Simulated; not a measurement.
# Si2P (quartet): geometry optimisation

Aim: relax a generated start of Si2P (quartet) and see which bonds hold.

Computed with an electronic-structure code, Gaussian basis. Level: UKS PBE0/def2-TZVP.

### Step 1. The system as given

3 atoms, charge 0, spin multiplicity 4.

Atoms are counted from 1 here; the program's logs count them from 0.

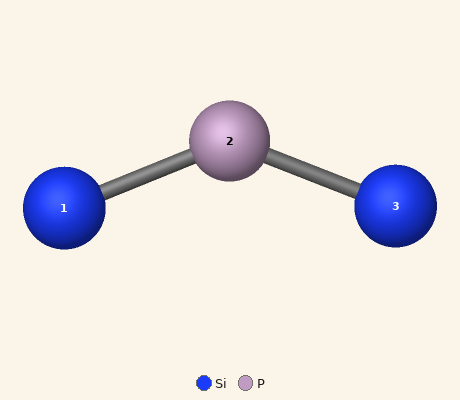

As it starts; silicon blue, phosphorus pink; atoms are numbered from 1 in the order of the file.

Coordinates:

```xyz
3
charge 0, multiplicity 4
Si   -2.03702   -0.28983   -0.00297
P    -0.00024    0.52391    0.00438
Si    2.03729   -0.28795   -0.00186
```

The start was built by rule and, where that kept it together, relaxed with GFN2-xTB. Sticks and bond lists go by distance. 

### Step 2. Relaxation

File in.yaml:

```yaml
crystal:
  periodic: [false, false, false]
  atoms:
    - {symbol: Si, position_ang: [-2.037024, -0.289831, -0.002970]}
    - {symbol: P, position_ang: [-0.000243, 0.523906, 0.004378]}
    - {symbol: Si, position_ang: [2.037292, -0.287952, -0.001858]}
basis:
  gaussian: {orbitals: def2-TZVP}
magnetization: {spin_polarized: true, initial_magnetization: 3}
hamiltonian: {xc: pbe0}
relax: {f_tol: 0.004, max_steps: 80}
```

Launch:

```console
> dft run in.yaml --threads 1 --pin off --events-out ev --progress --plain --max-ram 2176MiB
```

What it wrote:

```text
Functional definition: PBE0
  name "PBE0"
  cite "Adamo & Barone, J. Chem. Phys. 110, 6158 (1999) doi:10.1063/1.478522"
  cite "Perdew, Burke & Ernzerhof, Phys. Rev. Lett. 77, 3865 (1996) doi:10.1103/PhysRevLett.77.3865"
  parent pbe
  parameter a = 0.25
  parameter kappa = 0.804
  parameter beta = 0.06672455060314922
  exchange = (1 - a)*pbe_x(kappa = kappa, mu = beta*pi^2/3) + a*exact_x
  correlation = pbe_c(beta = beta)
818 factors; their error is unknown
mean field evaluation 1: about -25027.2377 eV, gradient 1.5e1 eV
mean field evaluation 2: about -25018.7050 eV, gradient 3.6e1 eV
mean field evaluation 4: about -25029.2284 eV, gradient 1.8e0 eV
mean field evaluation 8: about -25029.2829 eV, gradient 1.1e-1 eV
mean field evaluation 16: about -25029.3598 eV, gradient 9.6e-4 eV
mean field evaluation 32: about -25029.3605 eV, gradient 2.0e-1 eV
mean field evaluation 64: about -25029.6245 eV, gradient 1.7e-1 eV
mean field -25029.65071954 eV, -919.8226982367 hartree, gradient 3.9e-6 eV, S^2 3.814488; 5 other end points of the search recorded, 0 dependent functions left out
the calculation of the forces begins
reference -25029.65074562 eV, -919.8226991948 hartree; 23, 20 occupied and 88, 91 virtual orbitals, 818 factors
relax step   1: F+E_penalty+E_count = -25029.65071954 eV  Δ(F+E_penalty+E_count) = +0.000e0 eV  max|allowed force component| = 5.954e-1 eV/Å  Δτ_max = 0.0000 Å  (293 SCF iters, accepted)
these checks for a lower state are left out or cut short: starts, cluster_reference, orbital_swaps, neighbouring_geometries, increment
818 factors; their error is unknown
mean field -25029.74119022 eV, -919.8260229726 hartree, gradient 4.8e-6 eV, S^2 3.809926; 0 other end points of the search recorded, 0 dependent functions left out
the calculation of the forces begins
reference -25029.74121677 eV, -919.8260239482 hartree; 23, 20 occupied and 88, 91 virtual orbitals, 818 factors
relax step   2: F+E_penalty+E_count = -25029.74119022 eV  Δ(F+E_penalty+E_count) = -9.047e-2 eV  max|allowed force component| = 5.171e-1 eV/Å  Δτ_max = 0.1229 Å  (55 SCF iters, accepted)
these checks for a lower state are left out or cut short: starts, cluster_reference, orbital_swaps, neighbouring_geometries, increment
818 factors; their error is unknown
mean field evaluation 96: about -25029.8091 eV, gradient 1.7e-5 eV
mean field -25029.80913044 eV, -919.8285197295 hartree, gradient 9.2e-6 eV, S^2 3.804710; 0 other end points of the search recorded, 0 dependent functions left out
the calculation of the forces begins
reference -25029.80915684 eV, -919.8285207000 hartree; 23, 20 occupied and 88, 91 virtual orbitals, 818 factors
relax step   3: F+E_penalty+E_count = -25029.80913044 eV  Δ(F+E_penalty+E_count) = -6.794e-2 eV  max|allowed force component| = 5.189e-1 eV/Å  Δτ_max = 0.1950 Å  (59 SCF iters, accepted)
these checks for a lower state are left out or cut short: starts, cluster_reference, orbital_swaps, neighbouring_geometries, increment
818 factors; their error is unknown
mean field -25029.84276035 eV, -919.8297556059 hartree, gradient 8.4e-6 eV, S^2 3.796362; 0 other end points of the search recorded, 0 dependent functions left out
the calculation of the forces begins
reference -25029.84278662 eV, -919.8297565714 hartree; 23, 20 occupied and 88, 91 virtual orbitals, 818 factors
relax step   4: F+E_penalty+E_count = -25029.84276035 eV  Δ(F+E_penalty+E_count) = -3.363e-2 eV  max|allowed force component| = 2.794e-1 eV/Å  Δτ_max = 0.0835 Å  (56 SCF iters, accepted)
these checks for a lower state are left out or cut short: starts, cluster_reference, orbital_swaps, neighbouring_geometries, increment
818 factors; their error is unknown
mean field evaluation 128: about -25029.8570 eV, gradient 4.3e-6 eV
mean field -25029.85698508 eV, -919.8302783551 hartree, gradient 4.3e-6 eV, S^2 3.797358; 0 other end points of the search recorded, 0 dependent functions left out
the calculation of the forces begins
reference -25029.85701103 eV, -919.8302793088 hartree; 23, 20 occupied and 88, 91 virtual orbitals, 818 factors
relax step   5: F+E_penalty+E_count = -25029.85698508 eV  Δ(F+E_penalty+E_count) = -1.422e-2 eV  max|allowed force component| = 4.609e-2 eV/Å  Δτ_max = 0.0806 Å  (58 SCF iters, accepted)
these checks for a lower state are left out or cut short: starts, cluster_reference, orbital_swaps, neighbouring_geometries, increment
818 factors; their error is unknown
mean field -25029.85899190 eV, -919.8303521046 hartree, gradient 6.4e-6 eV, S^2 3.797002; 0 other end points of the search recorded, 0 dependent functions left out
the calculation of the forces begins
reference -25029.85901772 eV, -919.8303530532 hartree; 23, 20 occupied and 88, 91 virtual orbitals, 818 factors
relax step   6: F+E_penalty+E_count = -25029.85899190 eV  Δ(F+E_penalty+E_count) = -2.007e-3 eV  max|allowed force component| = 5.382e-3 eV/Å  Δτ_max = 0.0527 Å  (57 SCF iters, accepted)
these checks for a lower state are left out or cut short: starts, cluster_reference, orbital_swaps, neighbouring_geometries, increment
818 factors; their error is unknown
mean field evaluation 160: about -25029.8571 eV, gradient 4.0e-1 eV
mean field -25029.85902279 eV, -919.8303532399 hartree, gradient 7.3e-6 eV, S^2 3.797046; 0 other end points of the search recorded, 0 dependent functions left out
the calculation of the forces begins
reference -25029.85904860 eV, -919.8303541884 hartree; 23, 20 occupied and 88, 91 virtual orbitals, 818 factors
relax step   7: F+E_penalty+E_count = -25029.85902279 eV  Δ(F+E_penalty+E_count) = -3.089e-5 eV  max|allowed force component| = 1.104e-3 eV/Å  Δτ_max = 0.0064 Å  (166 SCF iters, accepted)
818 factors; their error is unknown
mean field evaluation 192: about -25029.4895 eV, gradient 1.1e0 eV
mean field evaluation 224: about -25029.8590 eV, gradient 5.3e-5 eV
mean field evaluation 256: about -25029.8247 eV, gradient 1.6e0 eV
mean field -25029.85902334 eV, -919.8303532599 hartree, gradient 2.4e-10 eV, S^2 3.797046; 9 other end points of the search recorded, 0 dependent functions left out
the calculation of the forces begins
reference -25029.85904921 eV, -919.8303542106 hartree; 23, 20 occupied and 88, 91 virtual orbitals, 818 factors
Total energy: -25029.85904921 eV, -919.8303542106 hartree
Atom 0 at    -2.159527    -0.019360    -0.000743 Å, force     0.001106     0.000355     0.000003 eV/Å
Atom 1 at     0.000008    -0.017150    -0.000143 Å, force     0.000000    -0.000709    -0.000006 eV/Å
Atom 2 at     2.159544    -0.017368     0.000436 Å, force    -0.001107     0.000354     0.000003 eV/Å
Dipole moment:     0.000000    -0.000052    -0.000118 e Å
```

Run time: 4 min. Hardware: 1 thread of Intel Xeon Platinum 8488C, shared host; peak memory 0.38 GiB.

Relaxation path:

| step | energy from step 1 (eV) | largest force component (eV/Å) |
| --- | --- | --- |
| 1 | 0.0000 | 0.5954 |
| 2 | -0.0905 | 0.5171 |
| 3 | -0.1584 | 0.5189 |
| 4 | -0.1920 | 0.2794 |
| 5 | -0.2063 | 0.0461 |
| 6 | -0.2083 | 0.0054 |
| 7 | -0.2083 | 0.0011 |

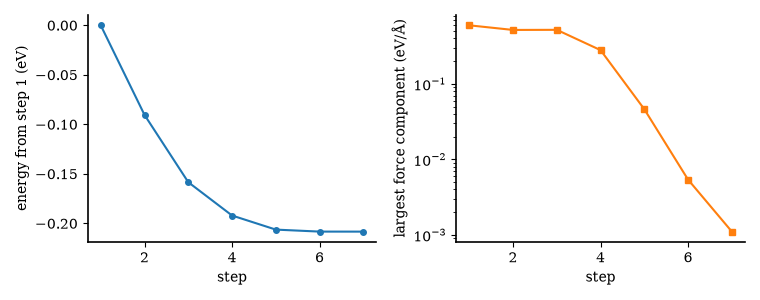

Energy and largest force along the relaxation.

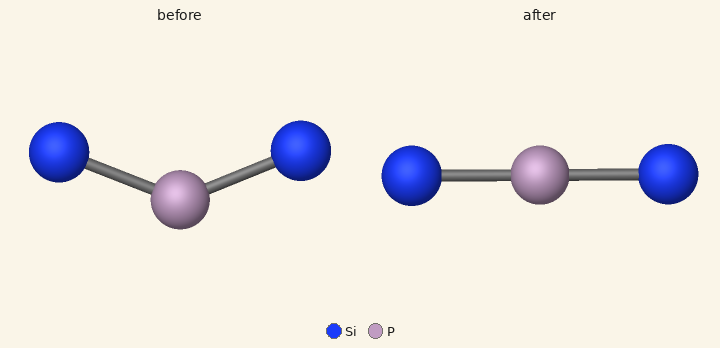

Before and after, at one scale.

Distances of close pairs at the start and the end, largest changes first:

| bond | before (Å) | after (Å) | change (Å) |
| --- | --- | --- | --- |
| P2–Si3 | 2.193 | 2.160 | -0.034 |
| Si1–P2 | 2.193 | 2.160 | -0.034 |

Mulliken charges at the end point, from the report:

| atom | value (e) |
| --- | --- |
| Si1 | 0.00 |
| P2 | -0.01 |
| Si3 | 0.00 |

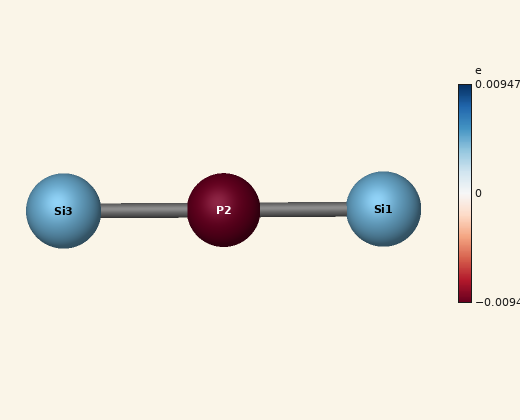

Mulliken charges at the end point, from the report, as colours on the atoms.

At the end: Bond lengths: Si1–P2 2.160 Å, P2–Si3 2.160 Å. Angles: Si1–P2–Si3 179.9°.

### Step 3. Results

```
                  quantity           value
                     steps               7
             energy gained        0.208 eV
shift from the start (rms)         0.395 Å
              total energy  -25029.8590 eV
             dipole moment          0.00 D
                      ⟨S²⟩           3.797
```

The bonds of the start are those of the end. P2–Si3 went from 2.193 to 2.160 Å. No vibrations were run, so this is a stationary point, not a proven minimum, and this spin need not be the ground state's.
